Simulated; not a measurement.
**NiSi8: geometry relaxation (part 1 of 3)**

- system: NiSi8 (slab, 9 atoms in the cell)
- method: DFT PBE, scalar-relativistic, plane waves, PAW, PAW set soft_1, spin-polarised

The structure derives from a Materials Project entry. The input holds or restrains some coordinates. Forces given for the steps count only the free coordinates.

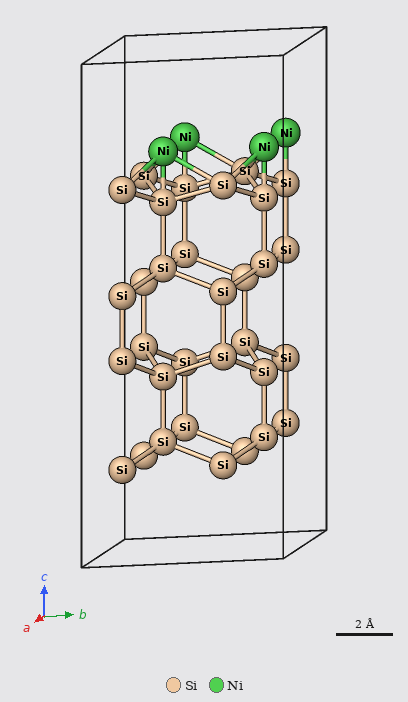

The input geometry (ball-and-stick view of the 2 × 2 repeat of the cell, with the vacuum cut short, seen slightly off an axis). An atom can appear more than once, as a periodic image. Near neighbours in the periodic cell (some may lie outside the picture): Si has 3 Si at 2.36 Å; Si has 4 Si at 2.36 to 2.43 Å; Si has 1 Ni at 1.86 Å and 4 Si at 2.32 to 2.43 Å; Si has 3 Ni at 2.52 Å and 3 Si at 2.32 Å; Ni has 4 Si at 1.86 to 2.52 Å.

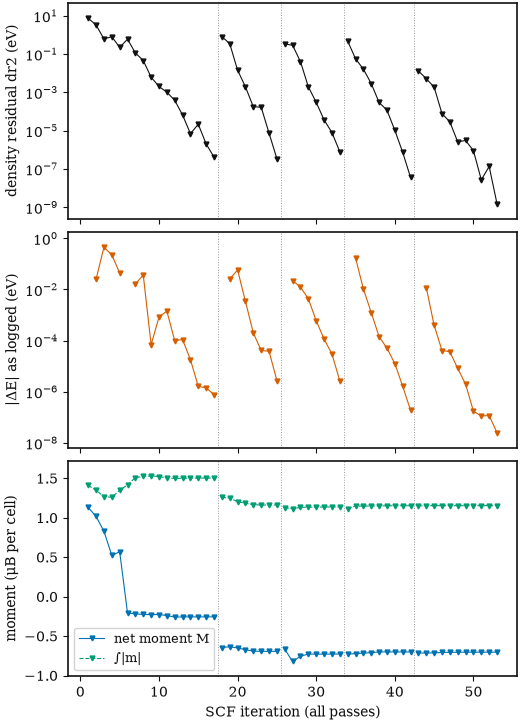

Convergence of the self-consistent field: density residual dr2, size of the energy change and magnetic moment against the SCF iteration. The dotted lines part the SCF passes of the relaxation: geometry steps, rejected trials and re-solves on a re-selected basis. The 5 passes take 8 to 17 iterations each, 53 in all. The net moment goes from 1.1 to −0.7 μB per cell.

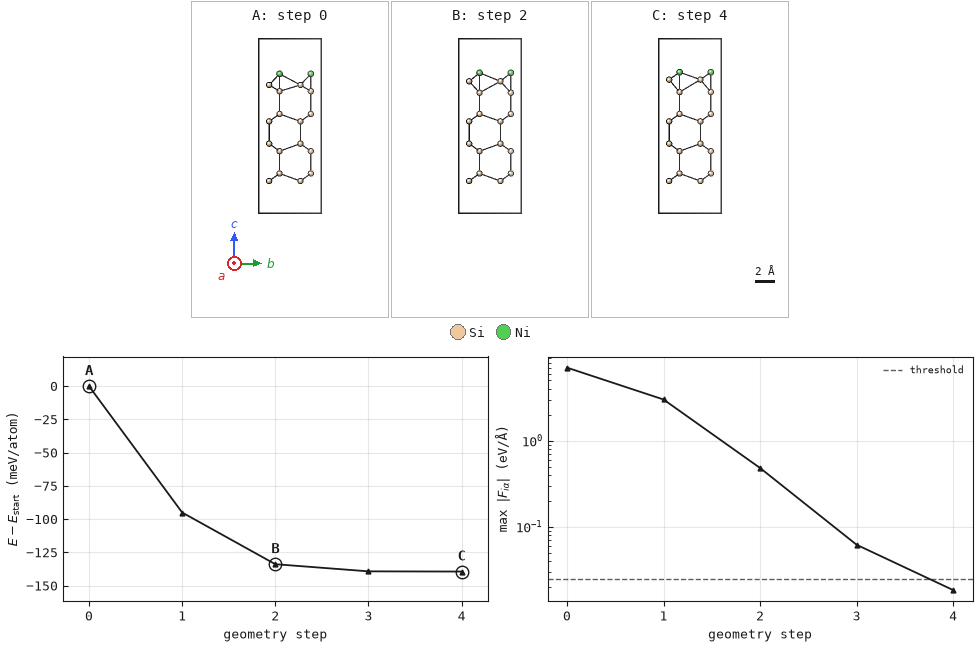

Frames of the restrained relaxation (ball-and-stick view of the 1 × 2 repeat of the cell, with the vacuum cut short, along the a axis) above the curves, on which the letters mark them (the first geometry is step 0 here and step 1 in the log).

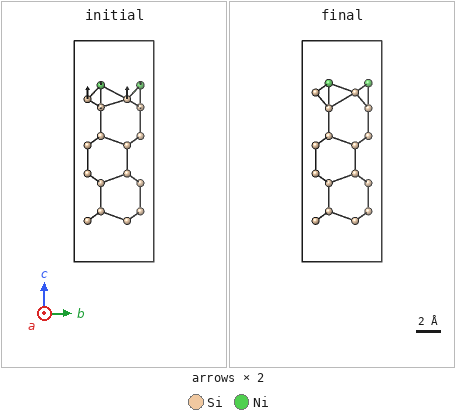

Before (left) and after (right) the restrained relaxation, at one scale (ball-and-stick view of the 1 × 2 repeat of the cell, with the vacuum cut short, along the a axis). The black arrows give the displacements, magnified 2 times. The atom that moves furthest is Si8 (0.56 Å). By element the largest moves are Si 0.56 Å, Ni 0.18 Å. The cell doesn't change. Among the contacts that change: Si7–Si8 2.324 → 2.588 Å, Si7–Ni9 1.856 → 2.119 Å, Si8–Ni9 2.517 → 2.361 Å, Si6–Si7 2.425 → 2.340 Å. Among the angles that change: Si7–Si8–Si7 111.9° → 96.1°, Si6–Si7–Si8 106.9° → 120.8°, Si8–Si7–Ni9 73.1° → 59.2°. The energy falls by 139 meV per atom in 4 geometry steps. The largest force component goes from 7 to 0.018 eV/Å. (Atoms are counted from 1 in the order of the input.)

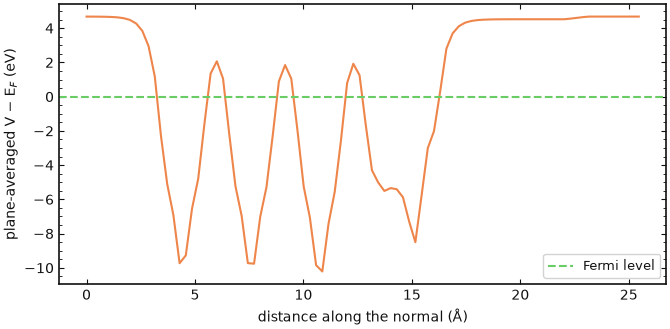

Plane average of the electrostatic potential energy of an electron across the cell, from the Fermi level. The vacuum level lies 4.52 eV above the Fermi level on the upper side and 4.68 eV on the lower.

These pictures come from the run below.

Input:
```yaml
crystal:
  lattice:
    - [3.8510822046, 0.0, 0.0]
    - [-1.9255411023, 3.3351350213, 0.0]
    - [0.0, 0.0, 25.7458743228]
  atoms:
    - { symbol: Si, position: [0.6666666667, 0.3333333333, 0.1553646984] }
    - { symbol: Si, position: [0.3333333333, 0.6666666667, 0.1864797866] }
    - { symbol: Si, position: [0.3333333333, 0.6666666667, 0.2789705434] }
    - { symbol: Si, position: [0.6666666667, 0.3333333333, 0.3100856316] }
    - { symbol: Si, position: [0.6666666667, 0.3333333333, 0.4023777062] }
    - { symbol: Si, position: [0.3333333333, 0.6666666667, 0.4328816134] }
    - { symbol: Si, position: [0.3333333333, 0.6666666667, 0.5270845163] }
    - { symbol: Si, position: [0.6666666667, 0.3333333333, 0.553326492] }
    - { symbol: Ni, position: [1.3333333333, 0.6666666667, 0.599159078], spin: 2.0 }
basis:
  ecutwfc: 420
kpoints:
  mp_grid: { grid: [9, 9, 1] }
hamiltonian:
  xc: pbe
  pseudopotentials: { kind: paw, paw: { folder: soft_1 } }
scf:
  occupations: { method: gaussian, width: 0.05 }
output:
  forces: true
  eigenvalues: true
  populations: true
magnetization:
  spin_polarized: true
relax:
  adjacent_minimum: "off"
  f_tol: 0.025
  max_steps: 30
  constraints: [{ sites: [0, 1, 2, 3, 4, 5] }, { sites: [8], fix: xy }]
efield:
  axis: 3
  dipole_correction: true
  ramp_width: 0.04
```

Launched with:
```bash
dft run input.yaml --threads 2 --pin off --max-ram 6144MiB --backend cpu --events-out ev --progress --plain --runs-dir out
```

What the program printed:
```
Engine: dft, aarch64-unknown-linux-gnu
Pseudopotentials: kind: paw
Pseudopotential: Si, paw, valence charge 4, recommended cutoff 420 eV (normal), [file]
Pseudopotential: Ni, paw, valence charge 18, recommended cutoff 420 eV (normal), [file]
Functional definition: PBE
  parameter kappa = 0.804
  parameter beta = 0.06672455060314922
  exchange = pbe_x(kappa = kappa, mu = beta*pi^2/3)
  correlation = pbe_c(beta = beta)
Crystal: 9 atoms, lattice volume = 330.677 Å³
Basis set: ecut = 420 eV, 6447 PW (Γ), exchange–correlation on 54×54×360 points (8 copies of the dense FFT grid, shifted against one another)
Bands: 35, of which v1, the nominal top of the filled ones, is band 25 counted from 1 (24 counted from 0)
Symmetry: 6 space group operations
k-points: 12 of 81 (time reversal used)
Non-local potential: Si, projectors of the file, l = 0: 2, l = 1: 2, l = 2: 1
Non-local potential: Ni, projectors of the file, l = 0: 3, l = 1: 2, l = 2: 3, l = 3: 1
PAW form: soft (Blöchl's): semilocal exchange-correlation on the pseudo side does not see the compensation charge
PAW one-centre angular grid: Si, 110 points (default); XC on 64 Gauss nodes
PAW one-centre angular grid: Ni, 590 points (default); XC on 64 Gauss nodes
Initial density: superposition of atomic densities (neutral atoms: chi_scale 0, normalization atom)
Starting moments: Σ|m| = 2 μB on 1 of 9 sites
Initial wavefunctions: pseudopotential atomic-orbital guess
Functional: x = pbe(κ = 0.804, μ = 0.2195149727645171), c = pbe(β = 0.06672455060314922)
```

Timing: the PBE relaxation behind this (9 atoms in its input) took 3.1 min of wall time on 2 threads of Arm Neoverse N1, with a peak memory of 0.66 GiB. The host was shared with other jobs. The program was a development build.
